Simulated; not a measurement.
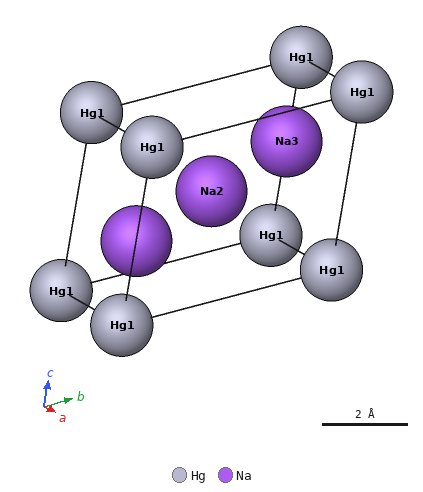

*The structure (spheres-only view of the reduced cell, seen slightly off an axis; atoms are numbered from 1 in the order of the input). An atom can appear more than once, as a periodic image.*

Single-point calculation of Na3Hg

The run: single-point calculation of Na3Hg (R-3m, 4 atoms in the cell). Method and program: DFT r2SCAN, scalar-relativistic, plane waves, PAW, no spin polarisation.

The structure derives from a Materials Project entry. It belongs to a series of runs on one base structure; here: states of the whole zone by energy, transport at constant relaxation time. Figures and captions count atoms from 1; the log counts them from 0 in places.

The input
```yaml
crystal:
  lattice:
    - [2.6879187567, 1.5518706177, 4.4008639775]
    - [-2.6879187567, 1.5518706177, 4.4008639775]
    - [0.0, -3.1037412355, 4.4008639775]
  atoms:
    - { symbol: Hg, position: [0.0, 0.0, 0.0] }
    - { symbol: Na, position: [0.5, 0.5, 0.5] }
    - { symbol: Na, position: [0.25036558, 0.25036558, 0.25036558] }
    - { symbol: Na, position: [0.74963442, 0.74963442, 0.74963442] }
basis:
  ecutwfc: 500
  ecutrho_ratio: 4
kpoints:
  mp_grid: { grid: [8, 8, 8] }
hamiltonian:
  xc: r2scan
scf:
  occupations: { method: gaussian, width: 0.05 }
output:
  forces: true
  stress: true
  eigenvalues: true
  states_by_energy: { minimum_broadening: 0.05 }
```

Launch command:
```bash
dft run input.yaml --threads 4 --pin off --max-ram 9216MiB --backend cpu --events-out ev --progress --plain --runs-dir out
```

The program's output
```
Engine: dft, x86_64-unknown-linux-gnu
Pseudopotentials: kind: paw
Pseudopotential: Hg, paw, valence charge 20, recommended cutoff 500 eV (meta_gga), Hg.paw
Pseudopotential: Na, paw, valence charge 9, recommended cutoff 500 eV (meta_gga), Na.paw
Functional definition: r2SCAN
  parameter k0 = 0.174
  parameter k1 = 0.065
  parameter a1 = 4.9479
  exchange = r2scan_x(k0 = k0, k1 = k1, a1 = a1)
  correlation = r2scan_c
Crystal: 4 atoms, lattice volume = 110.144 Å³
Basis set: ecut = 500 eV, 2741 PW (Γ), exchange–correlation on 160×160×160 points (64 copies of the dense FFT grid, shifted against one another)
Bands: 29, of which v1, the nominal top of the filled ones, is band 24 counted from 1 (23 counted from 0)
Symmetry: 12 space group operations
Space group: R-3m (ITA 166), of the structure as read, at distance tolerance 4.8e-5 Å
k-points: 65 of 512
Non-local potential: Hg, projectors of the file, l = 0: 3, l = 1: 2, l = 2: 2, l = 3: 1
Non-local potential: Na, projectors of the file, l = 0: 3, l = 1: 2, l = 2: 1
PAW form: soft (Blöchl's): semilocal exchange-correlation on the pseudo side does not see the compensation charge
PAW frozen core: Hg, regenerated for the run's functional (the file was generated under x = pbe(κ = 0.804, μ = 0.2195149727645171), c = pbe(β = 0.06672455060314922))
PAW frozen core: Na, regenerated for the run's functional (the file was generated under x = pbe(κ = 0.804, μ = 0.2195149727645171), c = pbe(β = 0.06672455060314922))
PAW one-centre angular grid: Hg, 590 points (default); XC on 160 Gauss nodes
PAW one-centre angular grid: Na, 302 points (default); XC on 339 of its mesh's 2595 points in the sphere
Initial density: superposition of atomic densities (neutral atoms: chi_scale 0, normalization atom), corrected by the library's trained network
Initial wavefunctions: pseudopotential atomic-orbital guess
Functional: x = r2scan, c = r2scan; τ floored in thin density (d = 2e-4 eV/Å³)
SCF iter   1: F=—  HF=-18294.183296 eV  |F-HF|=—  |Δ(HF+E_count)|=         —  Δρ=8.00e-3  dr2=4.63e-2  dr2_τ=2.91e-3  ethr=1.77e-3  ⟨swp⟩=6.0  Hψ=7322  notcnv=0
preconditioner: auto → Kerker (q_TF=auto, 2.367 Å⁻¹)  [metal: Δε(μ)=0.016 eV  Ē_g=9.412 eV  σ=0.050 eV  W_gap=0.17  n_scr=26 (ndim 8)  ℏωp=13.7 eV  f_vac=0.000  D(μ)=3.78/eV (n_scr^D=26)]
SCF iter   2: F=—  HF=-18294.175064 eV  |F-HF|=—  |Δ(HF+E_count)|=   8.23e-3  Δρ=3.05e-3  dr2=1.05e-2  dr2_τ=1.22e-3  ethr=9.85e-5  ⟨swp⟩=2.0  Hψ=3927  notcnv=0  defer=73
SCF iter   3: F=—  HF=-18294.173742 eV  |F-HF|=—  |Δ(HF+E_count)|=   1.32e-3  Δρ=9.95e-4  dr2=1.79e-3  dr2_τ=8.91e-5  ethr=2.24e-5  ⟨swp⟩=2.0  Hψ=3078  notcnv=0  defer=73
SCF iter   4: F=—  HF=-18294.173822 eV  |F-HF|=—  |Δ(HF+E_count)|=   7.98e-5  Δρ=2.74e-4  dr2=2.17e-4  dr2_τ=9.40e-6  ethr=3.82e-6  ⟨swp⟩=2.0  Hψ=2121  notcnv=0  defer=73
SCF iter   5: F=—  HF=-18294.173858 eV  |F-HF|=—  |Δ(HF+E_count)|=   3.54e-5  Δρ=1.37e-4  dr2=5.03e-5  dr2_τ=5.95e-7  ethr=4.62e-7  ⟨swp⟩=2.0  Hψ=2199  notcnv=0  defer=73
SCF iter   6: F=—  HF=-18294.173867 eV  |F-HF|=—  |Δ(HF+E_count)|=   9.10e-6  Δρ=4.94e-5  dr2=3.30e-6  dr2_τ=6.97e-8  ethr=1.07e-7  ⟨swp⟩=2.0  Hψ=2299  notcnv=0  defer=73
SCF iter   7: F=—  HF=-18294.173868 eV  |F-HF|=—  |Δ(HF+E_count)|=   1.36e-6  Δρ=1.83e-5  dr2=7.43e-7  dr2_τ=2.65e-8  ethr=7.03e-9  ⟨swp⟩=2.9  Hψ=3280  notcnv=0  defer=73
SCF iter   8: F=-18294.173868 eV  HF=-18294.173868 eV  |F-HF|=1.11e-8  |Δ(HF+E_count)|=   8.12e-8  Δρ=6.34e-6  dr2=8.22e-8  dr2_τ=3.56e-9  ethr=2.13e-10  ⟨swp⟩=7.0  Hψ=7773  notcnv=0
SCF 1 converged in 8 iterations: F = -18294.173868 eV  dr2 = 8.22e-8
  greatest PAW one-centre occupation: 1.001 electrons in one spin orbital (limit 2), on the Hg atom at site 0 (counted from 0), in its partial waves of l = 0
```

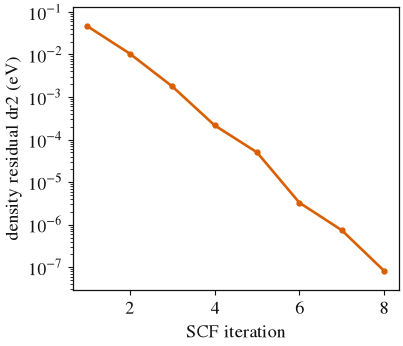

*Convergence of the self-consistent field: density residual dr2 against the SCF iteration.*

The residual falls at every step.

```
NSCF: frozen V_eff on 8 k-points
SCF converged after 8 iterations
Free energy (F): -18294.173868 eV
Harris-Foulkes:  -18294.173868 eV  (|F-HF|=1.11e-8)
Internal energy: -18294.169033 eV  (E = F + TS)
E sigma→0 (E₀):  -18294.171451 eV
Entropy (-TS):   -0.004835 eV (-1.209 meV/atom)
Fermi energy:    5.412852 eV
--- Per-component energies (eV) ---
  E_band       = -1256.201032
  E_kinetic    = 965.717756
  E_local      = -7333.882308  (includes V_loc(G=0)·N_el)
  E_nonlocal   = 420.384072
  E_hartree    = 2864.897951
  E_xc         = -317.127190
  E_vxc        = -454.764886  (∫ρ·V_xc dr)
  E_paw        = -10774.085933  (= ΣΔE_a)
  E_vpaw       = -619.016021  (= ΣTr[D̂ρ^β])
  E_aug_tail   = 0.000394  (compensation charges beyond the density's cutoff)
  E_vtau       = 35.573135  (kinetic-family band-sum trace: ∫τ·v_τ [+ j·A + Jᵃ·Aᵃ] dr)
  E_ewald      = -4119.846046
  E_core_change = -0.227730  (= ΣΔE_core)
  E_smearing   = -0.004835  (= −TS)
  E_closure    = 0.000000  (closes the sum)
  Σ components = -18294.173868   (vs F -18294.173868, Δ=0.00e0)
--- Forces (eV/Å), atoms counted from 1 ---
  atom   1  Hg     0.00000000     0.00000000     0.00000000
  atom   2  Na     0.00000000     0.00000000    -0.00000000
  atom   3  Na     0.00000000     0.00000000    -0.00643931
  atom   4  Na     0.00000000    -0.00000000     0.00643931
  max |Σ_I F_I| component: 4.63e-18 eV/Å
--- Stress (GPa, compression-positive) ---
        0.081135      -0.000000       0.000000
       -0.000000       0.081135       0.000000
        0.000000       0.000000       0.072044
  P = ⅓ Tr σ = 0.0781 GPa (0.781 kbar)
--- Band table (eV; the first three rows and the last of 65) ---
  k-point 0: bands = ["-112.2140", "-60.0119", "-60.0119", "-60.0104", "-50.2158", "-49.7902", "-49.7888", "-20.6331", "-20.6331", "-20.6330", "-20.2160", "-20.2160", "-20.2160", "-20.2012", "-20.2012", "-20.2011", "-1.9768", "-1.9768", "-1.9742", "-1.9309", "-1.9309", "-0.7221", "7.5289", "7.5448", "7.5448", "7.6213", "9.7292", "9.7560", "9.7560"]
  k-point 1: bands = ["-112.2140", "-60.0119", "-60.0119", "-60.0104", "-50.2157", "-49.7902", "-49.7889", "-20.6332", "-20.6331", "-20.6331", "-20.2154", "-20.2154", "-20.2152", "-20.2022", "-20.2017", "-20.2016", "-1.9769", "-1.9731", "-1.9709", "-1.9309", "-1.9307", "-0.6132", "6.1335", "7.4156", "7.4279", "8.4049", "9.9866", "10.0089", "10.3124"]
  k-point 2: bands = ["-112.2141", "-60.0119", "-60.0119", "-60.0104", "-50.2157", "-49.7900", "-49.7890", "-20.6334", "-20.6334", "-20.6333", "-20.2138", "-20.2137", "-20.2132", "-20.2046", "-20.2032", "-20.2032", "-1.9789", "-1.9665", "-1.9653", "-1.9286", "-1.9277", "-0.3045", "4.7281", "7.2063", "7.2148", "8.4001", "9.6370", "9.6468", "10.7730"]
  k-point 64: bands = ["-112.2141", "-60.0119", "-60.0119", "-60.0104", "-50.2157", "-49.7896", "-49.7895", "-20.6338", "-20.6338", "-20.6335", "-20.2096", "-20.2091", "-20.2091", "-20.2089", "-20.2076", "-20.2076", "-1.9820", "-1.9663", "-1.9663", "-1.9167", "-1.9167", "0.3436", "3.1474", "7.0118", "7.0118", "8.2557", "8.9981", "8.9981", "10.2184"]
```

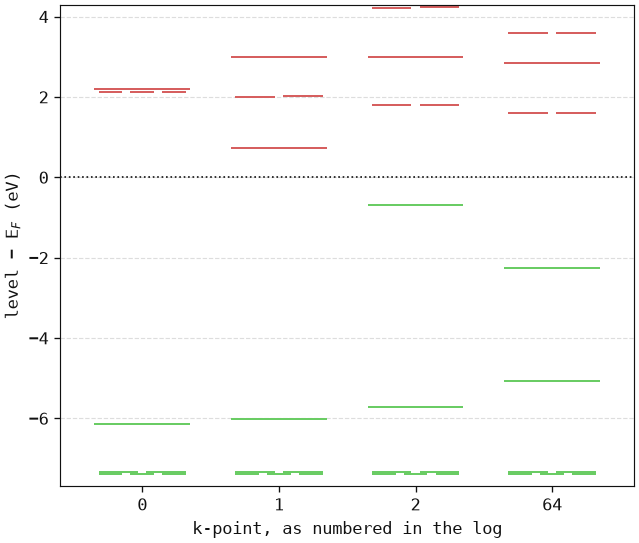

*Kohn–Sham levels near the Fermi level (dotted) at the few k-points that the log prints; levels within 0.02 eV of each other stand side by side.*

The system is metallic on the full mesh.

Summary

| quantity | value |
| --- | --- |
| outcome | converged |
| space group (tolerance 0.01 Å) | R-3m (166) |
| electrons treated | 47 |
| free energy | −18294.1739 eV |
| Fermi energy | 5.413 eV |
| gap on the k-point mesh | none (metallic) |
| pressure | 0.08 GPa |
| largest force (length of the vector) | 0.006 eV/Å |
| hardware | 4 threads of Intel Xeon (Granite Rapids), 144 GiB of memory available, shared host |
| wall time | 72 s (CPU time 4.6 min) |
| peak memory | 1.1 GiB |

Remarks

Spin–orbit coupling is left out, which matters for Hg.
